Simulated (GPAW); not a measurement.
## Si K ELNES/XANES of SiO2 (I-42d) from DFT

Aim: the dependence of the Si K near-edge features of SiO2 (I-42d) on volume.

Method: X-ray absorption from dipole matrix elements to empty bands, plane-wave PAW LDA, in GPAW 26.7.0.

## (1) Set-up

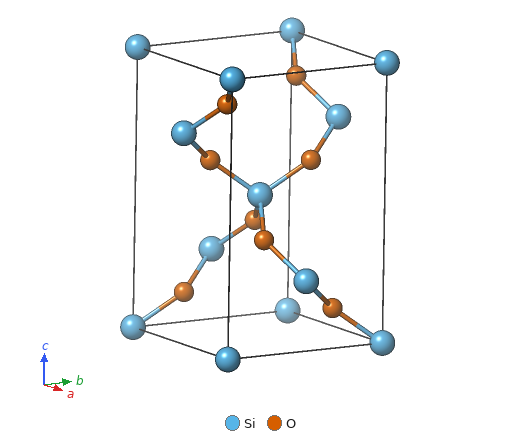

The starting structure, seen slightly off an axis (silicon blue, oxygen orange). This picture shows the conventional cell, with its axes. Bonds to atoms that aren't drawn are left out. Some periodic images of atoms are drawn too.

## (2) Ground state of the crystal

The ground state comes first: it tells whether the system has a gap, which decides how the excited electron is treated.

Contents of scf.py:

```python
import numpy as np
from ase import Atoms
from ase.parallel import parprint, paropen
from gpaw import GPAW, PW, FermiDirac, Mixer, MixerDif, setup_paths
from gpaw.test import gen
setup_paths.insert(0, '.')
gen('Si', name='nch1s', xcname='LDA', corehole=(1, 0, 0), write_xml=True)
from gpaw.mpi import world
world.barrier()

atoms = Atoms('Si2O4',
    cell=[[-2.37405, 2.37405, 3.744],
     [2.37405, -2.37405, 3.744],
     [2.37405, 2.37405, -3.744]],
    scaled_positions=[[0.75, 0.25, 0.5],
     [0, 0, 0],
     [0.875, 0.00162, 0.62662],
     [0.75162, 0.125, 0.12662],
     [0.375, 0.24838, 0.37338],
     [0.99838, 0.625, 0.87338]],
    pbc=True)
atoms.calc = calc = GPAW(legacy_gpaw=True, mode=PW(500, force_complex_dtype=True), xc='LDA', setups={0: 'nch1s'},
    kpts={'size': (7, 7, 7), 'gamma': True}, occupations=FermiDirac(0.05),
    charge=0, mixer=Mixer(0.1, 5, 50), maxiter=150,
    convergence={'density': 0.0001, 'eigenstates': 1e-6}, txt='scf.txt')
energy = atoms.get_potential_energy() + calc.get_reference_energy()
ef = calc.get_fermi_level()
out = dict(energy=energy, fermi=ef, forces=atoms.get_forces().tolist())
parprint(f'all-electron energy {energy:.4f} eV, Fermi level {ef:.4f} eV')
ev = np.array([[calc.get_eigenvalues(k, s) for k in range(len(calc.get_ibz_k_points()))] for s in range(calc.get_number_of_spins())])
out['homo'], out['lumo'], out['counts'] = ev[ev < ef].max(), ev[ev > ef].min(), sorted(set((ev < ef).sum((0, 2)).tolist()))
out['filled'] = (ev[:, 0] < ef).sum(1).tolist()
import json
with paropen('out.json', 'w') as f:
    json.dump(out, f)
```

Command:

```sh
$ OMP_NUM_THREADS=1 mpirun -n 4 gpaw python scf.py
```

Numbers of over 12 decimals in the logs are rounded to 6 here.

Log:

```text
Input parameters:
  convergence: {density: 0.0001,
                eigenstates: 1e-06}
  kpts: {gamma: True,
         size: (7, 7, 7)}
  maxiter: 150
  mixer: {backend: pulay,
          beta: 0.1,
          method: separate,
          nmaxold: 5,
          weight: 50}
  mode: {ecut: 500.0,
         force_complex_dtype: True,
         name: pw}
  occupations: {fixmagmom: False,
                name: fermi-dirac,
                width: 0.05}
  setups: {0: nch1s}

Initialize ...

[... PAW data sets ...]

Reference energy: -23829.058648  # eV

Spin-paired calculation

[... convergence settings ...]
Symmetries present (total): 4
  [... symmetry matrices ...]

343 k-points: 7 x 7 x 7 Monkhorst-Pack grid
52 k-points in the irreducible part of the Brillouin zone
       k-points in crystal coordinates                weights
   0:     0.00000000    0.00000000    0.00000000          1/343
   1:     0.14285714   -0.14285714    0.00000000          4/343
   2:     0.14285714   -0.14285714    0.14285714          4/343
   3:     0.14285714    0.00000000    0.00000000          8/343
   4:     0.14285714    0.14285714   -0.14285714          2/343
   5:     0.28571429   -0.28571429   -0.14285714          4/343
   6:     0.28571429   -0.28571429    0.00000000          4/343
   7:     0.28571429   -0.28571429    0.14285714          4/343
   8:     0.28571429   -0.28571429    0.28571429          4/343
   9:     0.28571429   -0.14285714   -0.14285714          8/343
          ...
  51:     0.42857143    0.42857143    0.42857143          8/343

Wave functions: Plane wave expansion
  Cutoff energy: 500.000 eV
  Number of coefficients (min, max): 2126, 2166
  Pulay-stress correction: 0.000000 eV/Ang^3 (de/decut=0.000000)
  Using FFTW library
  Wavefunction extrapolation:
    Improved wavefunction reuse through dual PAW basis

Occupation numbers: Fermi-Dirac:
  width: 0.0500  # eV

Eigensolver
   Davidson(niter=2)

Densities:
  Coarse grid: 27*27*27 grid
  Fine grid: 54*54*54 grid
  Total Charge: 0.000000

Density mixing:
  Method: separate
  Backend: pulay
  Linear mixing parameter: 0.1
  old densities: 5
  Width of damping distribution: 1.1
  Damping of long wavelength oscillations: 50

[... Hamiltonian set-up ...]
Number of atoms: 6
Number of atomic orbitals: 24
Number of bands in calculation: 24
Number of valence electrons: 32
Bands to converge: occupied

... initialized

Initializing position-dependent things.

Density initialized from atomic densities
Creating initial wave functions:
  24 bands from LCAO basis set

               O
         O
           OSi
             O

          Si

Atomic positions and initial magnetic moments

Positions:
   0 Si     0.000000    2.374050    1.872000    ( 0.0000,  0.0000,  0.0000)
   1 Si     0.000000    0.000000    0.000000    ( 0.0000,  0.0000,  0.0000)
   2 O     -0.585821    3.561075    0.936000    ( 0.0000,  0.0000,  0.0000)
   3 O     -1.187025    1.788229    2.808000    ( 0.0000,  0.0000,  0.0000)
   4 O      0.585821    1.187025    0.936000    ( 0.0000,  0.0000,  0.0000)
   5 O      1.187025    2.959871    2.808000    ( 0.0000,  0.0000,  0.0000)

Unit cell:
           periodic     x           y           z      points  spacing
  1. axis:    yes   -2.374050    2.374050    3.744000    27     0.1485
  2. axis:    yes    2.374050   -2.374050    3.744000    27     0.1485
  3. axis:    yes    2.374050    2.374050   -3.744000    27     0.1243

  Lengths:   5.028893   5.028893   5.028893
  Angles:  123.660937 123.660937  83.768024

Effective grid spacing dv^(1/3) = 0.1625

iter:   1   -55.892395
iter:   2   -53.426748   -1.31  -0.73
iter:   3   -50.610243   -0.94  -0.83
iter:   4   -50.614435   -1.94  -1.22
iter:   5   -50.578332   -2.27  -1.47
iter:   6   -50.574260   -3.50  -2.30
iter:   7   -50.572683c  -4.08  -2.37
iter:   8   -50.572115c  -3.92  -2.64
iter:   9   -50.571897c  -4.17  -2.90
iter:  10   -50.571622c  -5.02  -2.99
iter:  11   -50.571622c  -6.87c -4.22c

Converged after 11 iterations.

Dipole moment: (-4.692435, 4.692435, -0.000000) |e|*Ang

Energy contributions relative to reference atoms: (reference = -23829.058648)

Kinetic:        +45.429171
Potential:      -40.565921
External:        +0.000000
XC:             -55.429308
Entropy (-ST):   -0.000000
Local:           -0.005564
SIC:             +0.000000
--------------------------
Free energy:    -50.571622
Extrapolated:   -50.571622

Showing only first 2 kpts
 Kpt  Band  Eigenvalues  Occupancy
  0    14     -0.17087    2.00000
  0    15     -0.17078    2.00000
  0    16      5.65451    0.00000
  0    17      8.25173    0.00000

  1    14     -0.21617    2.00000
  1    15     -0.20467    2.00000
  1    16      6.13618    0.00000
  1    17      8.57447    0.00000

Fermi level: 0.99379

Gap: 5.825 eV
Transition (v -> c):
  (s=0, k=0, n=15, [0.00, 0.00, 0.00]) -> (s=0, k=0, n=16, [0.00, 0.00, 0.00])
No difference between direct/indirect transitions

Forces in eV/Ang:
  0 Si    0.00000    0.00000    0.00000
  1 Si    0.00000    0.00000    0.00000
  2 O     0.01965    0.00004    0.00001
  3 O    -0.00004    0.01965   -0.00001
  4 O    -0.01965   -0.00004    0.00001
  5 O     0.00004   -0.01965   -0.00001
Scalar-relativistic atomic LDA calculation for Si (Silicon, Z=14)
Core hole in 1s state (1s occupation: 2.0)
450 radial gridpoints.
|------------------------------------------------|
|------------------------------------------------|
[... the atom generator's iteration count ...]

Energy contributions:
-------------------------
Kinetic:     +289.200818
XC:           -19.595459
Potential:   -558.407745
-------------------------
Total:       -288.802385

state      eigenvalue         ekin         rmax
-----------------------------------------------
1s^2.0 :   -65.348349    92.179850        0.073
2s^2.0 :    -5.098251    13.047377        0.456
2p^6.0 :    -3.513548    12.237934        0.387
3s^2.0 :    -0.399754     1.628943        1.773
3p^2.0 :    -0.152955     1.030438        2.146
-----------------------------------------------
(units: Bohr and Hartree)

Generating PAW setup
Kinetic energy of the core from tauc = 284.492433
Cutoffs:
rc(s)=2.000
rc(p)=2.000
rc(d)=2.000
rc(vbar)=1.800
rc(comp)=2.000
rc(nct)=2.000

Kinetic energy of the core states: 283.882055
Charge: 0.0
Core electrons: 10.0
Valence electrons: 4.0
Pseudo-core charge: 0.185992
Shape function alpha=2.500
Pseudo-electron charge 4.425116
state    eigenvalue         norm
--------------------------------
3s(2) :    -0.399754     1.114161
*s    :     0.600246
3p(2) :    -0.152955     1.005401
*p    :     0.847045
*d    :     0.000000
--------------------------------

Diagonalizing with gridspacing h=0.050

state   all-electron     PAW
-------------------------------
3s:      -0.399754    -0.399911
3p:      -0.152955    -0.153089
*d:                    0.032715
*f:                    0.069217
-------------------------------
all-electron energy -23879.6303 eV, Fermi level 0.9938 eV
```

Wall time 13 s (4 MPI ranks of Arm Neoverse V2, shared host); peak memory 0.21 GiB; 53 s of CPU time.

The mesh shows a gap of 5.83 eV, so the hole is first treated in a charged cell, without the excited electron.

## (3) Supercell without a hole, the energy reference

The photon energy needs a difference of total energies, so the cell and mesh of the coming hole run are first run without a hole.

Changes to scf.py since step 2:

```diff
@@ -10,15 +10,21 @@
 
-atoms = Atoms('Si2O4',
+atoms = Atoms('Si4O8',
     cell=[[-2.37405, 2.37405, 3.744],
      [2.37405, -2.37405, 3.744],
-     [2.37405, 2.37405, -3.744]],
-    scaled_positions=[[0.75, 0.25, 0.5],
+     [4.7481, 4.7481, 0]],
+    scaled_positions=[[0.5, 0, 0.25],
+     [0, 0.5, 0.75],
      [0, 0, 0],
-     [0.875, 0.00162, 0.62662],
-     [0.75162, 0.125, 0.12662],
-     [0.375, 0.24838, 0.37338],
-     [0.99838, 0.625, 0.87338]],
+     [0.5, 0.5, 0.5],
+     [0.56169, 0.68831, 0.31331],
+     [0.06169, 0.18831, 0.81331],
+     [0.68831, 0.06169, 0.06331],
+     [0.18831, 0.56169, 0.56331],
+     [0.18831, 0.06169, 0.18669],
+     [0.68831, 0.56169, 0.68669],
+     [0.56169, 0.18831, 0.43669],
+     [0.06169, 0.68831, 0.93669]],
     pbc=True)
 atoms.calc = calc = GPAW(legacy_gpaw=True, mode=PW(500, force_complex_dtype=True), xc='LDA', setups={0: 'nch1s'},
-    kpts={'size': (7, 7, 7), 'gamma': True}, occupations=FermiDirac(0.05),
+    kpts={'size': (4, 4, 3), 'gamma': True}, occupations=FermiDirac(0.02),
     charge=0, mixer=Mixer(0.1, 5, 50), maxiter=150,
```

Log:

```text
Input parameters:
  convergence: {density: 0.0001,
                eigenstates: 1e-06}
  kpts: {gamma: True,
         size: (4, 4, 3)}
  maxiter: 150
  mixer: {backend: pulay,
          beta: 0.1,
          method: separate,
          nmaxold: 5,
          weight: 50}
  mode: {ecut: 500.0,
         force_complex_dtype: True,
         name: pw}
  occupations: {fixmagmom: False,
                name: fermi-dirac,
[...]
--------------------------------
3s(2) :    -0.399754     1.114161
*s    :     0.600246
3p(2) :    -0.152955     1.005401
*p    :     0.847045
*d    :     0.000000
--------------------------------

Diagonalizing with gridspacing h=0.050

state   all-electron     PAW
-------------------------------
3s:      -0.399754    -0.399911
3p:      -0.152955    -0.153089
*d:                    0.032715
*f:                    0.069217
-------------------------------
all-electron energy -47759.2603 eV, Fermi level 0.8940 eV
[key lines of the parts left out:]
Converged after 14 iterations.
Dipole moment: (-0.000000, -0.000000, -15.829779) |e|*Ang
Free energy:   -101.143020
Fermi level: 0.89399
```

The job ended after 26 s (4 MPI ranks; peak memory 0.26 GiB).

Reference energy: -47759.260 eV with the cores included.

(Part 1 of 4 ends here.)

[Banner, clock and machine lines of the logs are left out without a mark of their own.]

[Logs are printed without paths, hosts, clocks, repeated set-up lines and the standing remarks that a program may print on its own settings, such as how far it seeks lower states.]

[Hosts, paths, dates, database ids (printed as entryN), source tags and the programs' standing remarks are cut or masked in the printed files.]

[Lists of maxima count a maximum above −3 eV only where it reaches 4 % of the highest in the window and stands out from its surroundings by 2 % of it (1.5 % where it reaches 55 %); shoulders and weaker maxima are passed over, and of the rest the first, up to two pre-edge ones and the few strongest are named.]
